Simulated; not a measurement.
# Do the potentials matter for GW? Al2O3 (Corundum) at Γ

Aim: G0W0 levels of Al2O3 (Corundum) at Γ with PAW set soft_1, hard PAW, norm-conserving and all-electron data.

Program: an electronic-structure code. Level of theory: G0W0 on PBE, plane waves, several kinds of atomic data. Results are calculated unless marked as measured.

### Step 1. Starting point

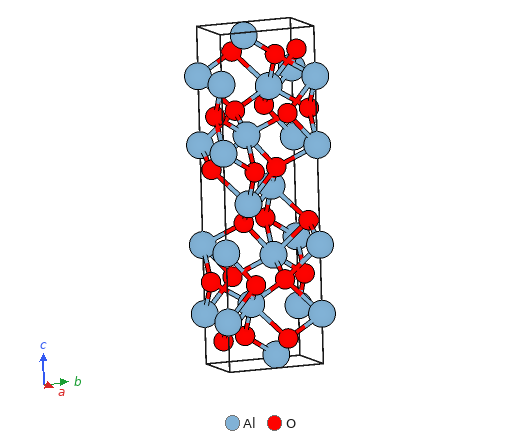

The starting structure, seen slightly off an axis (aluminium light blue, oxygen red). This picture shows the conventional cell, with its axes. Some periodic images of atoms are drawn too.

The cell and positions come from the Crystallography Open Database and are kept as given unless a step says otherwise.

### Step 2. PAW set soft_1 data

Now the one-shot GW correction: screening in the RPA, then the self-energy of the levels asked for. This step takes PAW set soft_1 files.

This step: G0W0 on PBE, plane waves, PAW; PAW set soft_1.

Contents of input.yaml:

```yaml
crystal:
  lattice:
    - [2.38025, 1.3742379782, 4.3318666667]
    - [-2.38025, 1.3742379782, 4.3318666667]
    - [0.0, -2.7484759565, 4.3318666667]
  atoms:
    - { symbol: Al, position: [0.35216, 0.35216, 0.35216] }
    - { symbol: Al, position: [0.14784, 0.14784, 0.14784] }
    - { symbol: Al, position: [0.64784, 0.64784, 0.64784] }
    - { symbol: Al, position: [0.85216, 0.85216, 0.85216] }
    - { symbol: O, position: [0.55668, 0.94332, 0.25] }
    - { symbol: O, position: [0.25, 0.55668, 0.94332] }
    - { symbol: O, position: [0.94332, 0.25, 0.55668] }
    - { symbol: O, position: [0.44332, 0.05668, 0.75] }
    - { symbol: O, position: [0.75, 0.44332, 0.05668] }
    - { symbol: O, position: [0.05668, 0.75, 0.44332] }
kpoints:
  mp_grid: { grid: [2, 2, 2] }
hamiltonian:
  xc: pbe
  pseudopotentials: { kind: paw, paw: { folder: soft_1 } }
scf:
  occupations: { method: fixed }
gw:
  n_empty_bands: 354
  ecut_chi: 150.0
  qp_bands: [v6, c3]
  qp_kpoints: [[0, 0, 0]]
  screening: { model: contour_deformation }
```

Command:

```
$ dft run input.yaml --threads 4 --pin off --max-ram 138240MiB --backend cuda --events-out ev --progress --plain --runs-dir out --devices 1 --max-vram 26GiB
```

Numbers of over 12 decimals in the logs are rounded to 6 here.

The log of the run:

```text
GPUs: using 1 of 1 available (devices: 1).
Engine: dft, x86_64-unknown-linux-gnu
Pseudopotentials: kind: paw
Pseudopotential: Al, paw, valence charge 3, recommended cutoff 420 eV (normal), soft_1/Al.paw
Pseudopotential: O, paw, valence charge 6, recommended cutoff 420 eV (normal), soft_1/O.paw
Functional definition: PBE
  parameter kappa = 0.804
  parameter beta = 0.066725
  exchange = pbe_x(kappa = kappa, mu = beta*pi^2/3)
  correlation = pbe_c(beta = beta)
device memory: the entry about to start is reckoned to put 2.1 GiB on a device that reports 71.6 GiB free (of which the cap on the GPU budget leaves the run 26.0 GiB)
GPU FFT provider: cuFFT
GPU libraries: cuBLAS 13.8.2, cuFFT 12.4.0, cuSOLVER 12.3.4
Crystal: 10 atoms, lattice volume = 85.018 Å³
Basis set: ecut = 420 eV, 1653 PW (Γ)
Bands: 34, of which v1, the nominal top of the filled ones, is band 24 counted from 1 (23 counted from 0)
Symmetry: 12 space group operations
Space group: R-3c (ITA 167), of the structure as read, at distance tolerance 4.4e-5 Å
k-points: 4 of 8
Non-local potential: Al, projectors of the file, l = 0: 2, l = 1: 2, l = 2: 1
Non-local potential: O, projectors of the file, l = 0: 2, l = 1: 2, l = 2: 1
PAW form: soft (Blöchl's): semilocal exchange-correlation on the pseudo side does not see the compensation charge
PAW one-centre angular grid: Al, 110 points (default); XC on 64 Gauss nodes
PAW one-centre angular grid: O, 110 points (default); XC on 64 Gauss nodes
Initial density: superposition of atomic densities (chi_scale 0.1, normalization cell, long waves kept (reshape's long-wave potential 0.00 eV rms))
Initial wavefunctions: pseudopotential atomic-orbital guess
GPU buffer pool allocated for 46656 grid points (all kernels)
GPU transforms: local potential and band sums: pruned to the plane-wave sphere, on 36×36×36
Functional: x = pbe(κ = 0.804, μ = 0.219515), c = pbe(β = 0.066725)
SCF iter   1: F=—  HF=-5573.251979 eV  |F-HF|=—  |Δ(HF+E_count)|=         —  Δρ=1.32e-1  dr2=1.38e1  ethr=3.10e-3  ⟨swp⟩=5.0  Hψ=501  notcnv=0  defer=30
preconditioner: auto → Resta (q_TF=auto, 2.480 Å⁻¹)  ε∞=3.3  [insulator: Δε(μ)=7.217 eV  Ē_g=18.524 eV  n_scr=20 (ndim 8)  ℏωp=27.9 eV  f_vac=0.000  ε∞_Penn≈3.3]
SCF iter   2: F=—  HF=-5569.640244 eV  |F-HF|=—  |Δ(HF+E_count)|=    3.61e0  Δρ=4.30e-2  dr2=7.78e-1  ethr=3.10e-3  ⟨swp⟩=2.5  Hψ=291  notcnv=0  defer=30
SCF iter   3: F=—  HF=-5569.545902 eV  |F-HF|=—  |Δ(HF+E_count)|=   9.43e-2  Δρ=2.22e-2  dr2=2.34e-1  ethr=1.62e-3  ⟨swp⟩=1.5  Hψ=123  notcnv=0  defer=30
SCF iter   4: F=—  HF=-5569.544669 eV  |F-HF|=—  |Δ(HF+E_count)|=   1.23e-3  Δρ=1.50e-3  dr2=9.86e-4  ethr=4.88e-4  ⟨swp⟩=3.0  Hψ=223  notcnv=0  defer=32
SCF iter   5: F=—  HF=-5569.546140 eV  |F-HF|=—  |Δ(HF+E_count)|=   1.47e-3  Δρ=2.04e-4  dr2=4.21e-5  ethr=2.05e-6  ⟨swp⟩=2.0  Hψ=211  notcnv=0  defer=32
SCF iter   6: F=—  HF=-5569.546193 eV  |F-HF|=—  |Δ(HF+E_count)|=   5.34e-5  Δρ=5.02e-5  dr2=2.33e-6  ethr=8.77e-8  ⟨swp⟩=2.0  Hψ=231  notcnv=0  defer=27
SCF iter   7: F=-5569.546196 eV  HF=-5569.546196 eV  |F-HF|=1.98e-8  |Δ(HF+E_count)|=   2.32e-6  Δρ=6.00e-6  dr2=2.13e-8  ethr=2.08e-10  ⟨swp⟩=10.2  Hψ=726  notcnv=0
SCF 1 converged in 7 iterations: F = -5569.546196 eV  dr2 = 2.13e-8
[...]
device memory: the entry about to start is reckoned to put 2.9 GiB on a device that reports 70.9 GiB free (of which the cap on the GPU budget leaves the run 26.0 GiB)
NSCF: frozen V_eff on 4 k-points
[...]
device memory: the entry about to start is reckoned to put 5.7 GiB on a device that reports 70.8 GiB free (of which the cap on the GPU budget leaves the run 26.0 GiB)
NSCF: frozen V_eff on 4 k-points
G₀W₀ screening: q 1/4
[... further progress lines ...]
device memory: the entry about to start is reckoned to put 0.5 GiB on a device that reports 70.8 GiB free (of which the cap on the GPU budget leaves the run 26.0 GiB)
NSCF: frozen V_eff on 1 k-points
device memory: the entry about to start is reckoned to put 0.5 GiB on a device that reports 70.8 GiB free (of which the cap on the GPU budget leaves the run 26.0 GiB)
NSCF: frozen V_eff on 1 k-points
device memory: the entry about to start is reckoned to put 0.5 GiB on a device that reports 70.8 GiB free (of which the cap on the GPU budget leaves the run 26.0 GiB)
NSCF: frozen V_eff on 1 k-points
SCF converged after 7 iterations
Free energy (F): -5569.546196 eV
Harris-Foulkes:  -5569.546196 eV  (|F-HF|=1.98e-8)
Internal energy: -5569.546196 eV  (E = F + TS)
E sigma→0 (E₀):  -5569.546196 eV
Fermi energy:    7.718262 eV
--- Per-component energies (eV) ---
  E_band       = 65.464680
  E_kinetic    = 1142.749235
  E_local      = -1962.507097  (includes V_loc(G=0)·N_el)
  E_nonlocal   = 351.541660
  E_hartree    = 747.332563
  E_xc         = -592.451591
  E_vxc        = -681.381331  (∫ρ·V_xc dr)
  E_paw        = -2858.485150  (= ΣΔE_a)
  E_vpaw       = -279.607510  (= ΣTr[D̂ρ^β])
  E_aug_tail   = 0.004752  (compensation charges beyond the density's cutoff)
  E_ewald      = -2397.730569
  E_smearing   = -0.000000  (= −TS)
  E_closure    = -0.000000  (closes the sum)
  Σ components = -5569.546196   (vs F -5569.546196, Δ=0.00e0)
--- Band table (eV) ---
  k-point 0: bands = [... 20 lower, 7.2208, 7.6738, 7.6738, 7.7183, 13.9346, 16.8826, 18.4773, 19.2605, ... 6 higher]
  k-point 1: bands = [... 20 lower, 6.8086, 6.8086, 7.4443, 7.4443, 17.1893, 17.1893, 17.3738, 17.3738, ... 6 higher]
  k-point 2: bands = [... 20 lower, 6.6923, 6.8017, 6.9765, 7.4594, 17.3639, 17.4521, 17.6543, 18.1315, ... 6 higher]
  k-point 3: bands = [... 20 lower, 7.3354, 7.3354, 7.3354, 7.3354, 16.3979, 16.3979, 18.8249, 18.8249, ... 6 higher]
--- G₀W₀: contour deformation, 6 samples at zero and on the imaginary axis and 1 off it, 8 q-points, 354 empty bands' worth ---
  eigenvalues of the whole cell's RPA ε∞ on this k-mesh (on a slab, of 1 + 4πα/V) = 3.1565, 3.2208, 3.2208; static W/v taken at q = 0 is 0.312458
  bands read: the sum over 378 bands ends inside a degenerate multiplet in 1 slot, whose members it reads at an even weight; the widest, k=3: bands 377 to 380 (counted from 1) at 2/4 each
    ik  band        ε_KS         Σx   Σc(E_QP)       V_xc       Z   E_QP_lin       E_QP  E_QP is
     0    19      6.4184   -26.2808     4.4052   -20.3409  0.8027     4.8652     4.8837  root
     0    20      7.2208   -26.6113     4.5419   -20.5693  0.8001     5.7028     5.7207  root
     0    21      7.2208   -26.6113     4.5419   -20.5693  0.8001     5.7028     5.7207  root
     0    22      7.6738   -27.1193     4.3436   -21.3937  0.8037     6.2777     6.2917  root
     0    23      7.6738   -27.1193     4.3436   -21.3937  0.8037     6.2777     6.2917  root
     0    24      7.7183   -27.0432     4.2919   -21.3874  0.8043     6.3408     6.3543  root
     0    25     13.9346   -11.1551    -4.1542   -16.6438  0.8444    15.2787    15.2690  root
     0    26     16.8826    -7.7949    -4.5146   -13.5381  0.8502    18.1203    18.1113  root
     0    27     18.4773   -10.0083    -4.6950   -16.4338  0.8421    20.2272    20.2078  root
```

Wall time 13 s (1 × NVIDIA H100 80GB HBM3 (shared by 3 runs) with 4 threads of AMD EPYC 7R13 (Zen 3), shared host); peak memory 1.1 GiB.

Numbers from this step:

| Quantity | Value |
| --- | --- |
| bands summed | 378 |
| RPA ε∞ on this mesh (eigenvalues) | 3.156, 3.221, 3.221 |
| plane waves in the screening matrix | 339 |
| q-points in the mesh | 8 |
| least direct G0W0 gap on the computed points | 8.915 eV |

### Step 3. Hard PAW data

This step: G0W0 on PBE, plane waves, PAW.

input.yaml: that of step 2 with these lines changed.

```diff
@@ -20,3 +20,3 @@
   xc: pbe
-  pseudopotentials: { kind: paw, paw: { folder: soft_1 } }
+  pseudopotentials: { kind: paw, source: dft }
 scf:
```

The log of the run:

```text
GPUs: using 1 of 1 available (devices: 1).
[...]
GPU FFT provider: cuFFT
GPU libraries: cuBLAS 13.8.2, cuFFT 12.4.0, cuSOLVER 12.3.4
Crystal: 10 atoms, lattice volume = 85.018 Å³
Basis set: ecut = 930 eV, 5487 PW (Γ)
Bands: 50, of which v1, the nominal top of the filled ones, is band 40 counted from 1 (39 counted from 0)
[... 1 set-up line left out ...]
[...]
k-points: 4 of 8
[...]
GPU buffer pool allocated for 216000 grid points (all kernels)
[...]
SCF iter   1: F=—  HF=-13145.257262 eV  |F-HF|=—  |Δ(HF+E_count)|=         —  Δρ=9.81e-2  dr2=5.34e0  ethr=3.10e-3  ⟨swp⟩=5.8  Hψ=762  notcnv=0  defer=27
[...]
SCF iter   8: F=-13143.824031 eV  HF=-13143.824031 eV  |F-HF|=6.41e-9  |Δ(HF+E_count)|=   1.82e-7  Δρ=3.78e-6  dr2=8.24e-9  ethr=1.25e-10  ⟨swp⟩=14.0  Hψ=985  notcnv=0
SCF 1 converged in 8 iterations: F = -13143.824031 eV  dr2 = 8.24e-9
[...]
NSCF: frozen V_eff on 4 k-points
[...]
G₀W₀ screening: q 1/4
[... further progress lines ...]
[...]
SCF converged after 8 iterations
Free energy (F): -13143.824031 eV
[...]
Internal energy: -13143.824031 eV  (E = F + TS)
E sigma→0 (E₀):  -13143.824031 eV
Fermi energy:    9.346360 eV
[...]
--- Band table (eV) ---
  k-point 0: bands = [... 36 lower, 8.8479, 9.3001, 9.3001, 9.3464, 15.5680, 18.4910, 20.0997, 20.8775, ... 6 higher]
  k-point 1: bands = [... 36 lower, 8.4345, 8.4345, 9.0713, 9.0713, 18.8182, 18.8182, 18.9907, 18.9907, ... 6 higher]
  k-point 2: bands = [... 36 lower, 8.3177, 8.4274, 8.6052, 9.0869, 18.9871, 19.0785, 19.2826, 19.7530, ... 6 higher]
  k-point 3: bands = [... 36 lower, 8.9628, 8.9628, 8.9628, 8.9628, 18.0232, 18.0232, 20.4424, 20.4424, ... 6 higher]
[...]
0    35      8.0480   -26.2860     4.3855   -20.3522  0.8039     6.4811     6.4997  root
     0    36      8.8479   -26.6158     4.5241   -20.5746  0.8013     7.3127     7.3308  root
     0    37      8.8479   -26.6158     4.5241   -20.5746  0.8013     7.3127     7.3308  root
     0    38      9.3001   -27.1285     4.3282   -21.3956  0.8048     7.8811     7.8955  root
     0    39      9.3001   -27.1285     4.3282   -21.3956  0.8048     7.8811     7.8955  root
     0    40      9.3464   -27.0540     4.2747   -21.3888  0.8054     7.9419     7.9559  root
     0    41     15.5680   -11.1053    -4.2357   -16.5969  0.8456    16.8321    16.8238  root
     0    42     18.4910    -7.7732    -4.5811   -13.5183  0.8516    19.6628    19.6549  root
     0    43     20.0997    -9.8685    -4.8561   -16.3099  0.8431    21.7007    21.6850  root
```

It took 14 s on 1 × NVIDIA H100 80GB HBM3 (shared by 3 runs) with 4 threads; peak memory 1.3 GiB.

This step gave:

```yaml
bands_summed: 394
rpa_eps_infinity_on_this_mesh_eigenvalues: 3.187, 3.255, 3.255
plane_waves_in_the_screening_matrix: 339
q_points_in_the_mesh: 8
least_direct_g0w0_gap_on_the_computed_points: 8.868 eV
```

### Step 4. Norm-conserving data

This step: G0W0 on PBE, plane waves, norm-conserving pseudopotentials.

input.yaml: that of step 3 with these lines changed.

```diff
@@ -20,3 +20,3 @@
   xc: pbe
-  pseudopotentials: { kind: paw, source: dft }
+  pseudopotentials: { kind: nc }
 scf:
```

The log of the run:

```text
GPUs: using 1 of 1 available (devices: 1).
[...]
GPU FFT provider: cuFFT
GPU libraries: cuBLAS 13.8.2, cuFFT 12.4.0, cuSOLVER 12.3.4
Crystal: 10 atoms, lattice volume = 85.018 Å³
Basis set: ecut = 1240 eV, 8485 PW (Γ)
Bands: 34, of which v1, the nominal top of the filled ones, is band 24 counted from 1 (23 counted from 0)
[... 1 set-up line left out ...]
[...]
k-points: 4 of 8
[...]
0    22      7.6673   -27.1410     4.3280   -21.4002  0.8035     6.2400     6.2546  root
     0    23      7.6673   -27.1410     4.3280   -21.4002  0.8035     6.2400     6.2546  root
     0    24      7.7118   -27.0637     4.2759   -21.3911  0.8041     6.3010     6.3152  root
     0    25     13.9472   -11.1386    -4.1513   -16.6342  0.8445    15.3013    15.2916  root
     0    26     16.8678    -7.8038    -4.5103   -13.5565  0.8504    18.1192    18.1101  root
     0    27     18.4512    -9.9519    -4.6997   -16.3829  0.8424    20.2017    20.1825  root
[key lines of the parts left out:]
SCF converged after 7 iterations
Free energy (F): -3469.487088 eV
Fermi energy:    7.711829 eV
```

The job ended after 12 s (1 × NVIDIA H100 80GB HBM3 (shared by 3 runs) with 4 threads; peak memory 1.4 GiB).

Numbers from this step:

```
bands summed                                 : 378
RPA ε∞ on this mesh (eigenvalues)            : 3.150, 3.216, 3.216
plane waves in the screening matrix          : 339
least direct G0W0 gap on the computed points : 8.976 eV
```

### Step 5. All-electron data

This step: G0W0 on PBE, plane waves, all-electron datasets made for the crystal.

input.yaml: that of step 4 with these lines changed.

```diff
@@ -20,3 +20,3 @@
   xc: pbe
-  pseudopotentials: { kind: nc }
+  pseudopotentials: { kind: all_electron }
 scf:
```

The log of the run:

```text
GPUs: using 1 of 1 available (devices: 1).
[...]
GPU FFT provider: cuFFT
GPU libraries: cuBLAS 13.8.2, cuFFT 12.4.0, cuSOLVER 12.3.4
Crystal: 10 atoms, lattice volume = 85.018 Å³
Basis set: ecut = 2640 eV, 26209 PW (Γ), exchange–correlation on 180×180×180 points (8 copies of the dense FFT grid, shifted against one another)
Bands: 60, of which v1, the nominal top of the filled ones, is band 50 counted from 1 (49 counted from 0)
[...]
0    48      9.4943   -27.1257     4.3246   -21.3940  0.8051     8.0729     8.0873  root
     0    49      9.4943   -27.1257     4.3246   -21.3940  0.8051     8.0729     8.0873  root
     0    50      9.5405   -27.0514     4.2708   -21.3874  0.8057     8.1334     8.1474  root
     0    51     15.7613   -11.1117    -4.2672   -16.6013  0.8459    16.9916    16.9838  root
     0    52     18.6827    -7.7770    -4.6058   -13.5223  0.8519    19.8297    19.8222  root
     0    53     20.2964    -9.8783    -4.9120   -16.3137  0.8435    21.8342    21.8198  root
[key lines of the parts left out:]
SCF converged after 8 iterations
Free energy (F): -38735.253890 eV
Fermi energy:    9.540533 eV
```

Run time: 14 s. Hardware: 1 × NVIDIA H100 80GB HBM3 (shared by 3 runs) with 4 threads; peak memory 2.7 GiB; 20 s of CPU time.

This step gave:

```
bands summed                                 : 404
RPA ε∞ on this mesh (eigenvalues)            : 3.195, 3.264, 3.264
plane waves in the screening matrix          : 339
least direct G0W0 gap on the computed points : 8.836 eV
```

### Step 6. The levels at Γ

PBE levels at Γ, in eV from the top filled level at Γ, which need not be the valence top:

| band | PAW set soft_1 | hard PAW | norm-conserving | all-electron |
| --- | --- | --- | --- | --- |
| v6 | -1.300 | -1.298 | -1.298 | -1.298 |
| v5 | -0.498 | -0.498 | -0.493 | -0.498 |
| v4 | -0.498 | -0.498 | -0.493 | -0.498 |
| v3 | -0.045 | -0.046 | -0.045 | -0.046 |
| v2 | -0.045 | -0.046 | -0.045 | -0.046 |
| v1 | 0.000 | 0.000 | 0.000 | 0.000 |
| c1 | 6.216 | 6.222 | 6.235 | 6.221 |
| c2 | 9.164 | 9.145 | 9.156 | 9.142 |
| c3 | 10.759 | 10.753 | 10.739 | 10.756 |

G0W0 levels at Γ, in eV from the top filled level at Γ, which need not be the valence top:

```
band  PAW set soft_1  hard PAW  norm-conserving  all-electron
  v6          -1.471    -1.456           -1.454        -1.458
  v5          -0.634    -0.625           -0.621        -0.626
  v4          -0.634    -0.625           -0.621        -0.626
  v3          -0.063    -0.060           -0.061        -0.060
  v2          -0.063    -0.060           -0.061        -0.060
  v1           0.000     0.000            0.000         0.000
  c1           8.915     8.868            8.976         8.836
  c2          11.757    11.699           11.795        11.675
  c3          13.853    13.729           13.867        13.672
```

Times are wall times on 1 × NVIDIA H100 80GB HBM3 (shared by 3 runs) with 4 threads of AMD EPYC 7R13 (Zen 3), shared host, good to a factor of about two.

| data | cutoff (eV) | plane waves | electrons | time | host memory (GiB) |
| --- | --- | --- | --- | --- | --- |
| PAW set soft_1 | 420 | 1653 | 48.0 | 13 s | 1.1 |
| hard PAW | 930 | 5487 | 80.0 | 14 s | 1.3 |
| norm-conserving | 1240 | 8485 | 48.0 | 12 s | 1.4 |
| all-electron | 2640 | 26209 | 100.0 | 14 s | 2.7 |

### Step 7. What came out

| Property | Result |
| --- | --- |
| PAW set soft_1 | direct gap at Γ 8.91 eV (start 6.22 eV) |
| hard PAW | direct gap at Γ 8.87 eV (start 6.22 eV) |
| norm-conserving | direct gap at Γ 8.98 eV (start 6.24 eV) |
| all-electron | direct gap at Γ 8.84 eV (start 6.22 eV) |
| settings | 2×2×2 mesh, 354 empty bands, screening to 150 eV |

Against the all-electron run, the direct G0W0 gap at Γ differs by +0.08 eV (PAW set soft_1), +0.03 eV (hard PAW) and +0.14 eV (norm-conserving), and the starting gap by −0.005, +0.001 and +0.01 eV. The largest difference in any level is +0.19 eV, for c3 on norm-conserving data. All runs share mesh, empty bands and screening cutoff, which are modest; harder data converge more slowly in bands, so part of the differences is basis error.

[Paths, hosts, dates, memory and timing lines, banners, echoed tables and standing remarks are left out of the program output.]

[Logs are printed without paths, hosts, clocks, repeated set-up lines and the standing remarks that a program may print on its own settings, such as how far it seeks lower states.]

[Runs of the session that timed out or met a known fault of the program may be left out.]

[Cells called generated may have been cut or substituted from an entry of the Crystallography Open Database or the Materials Project.]

[Hosts, paths, dates, database ids (printed as entryN), source tags and the programs' standing remarks are cut or masked in the printed files.]
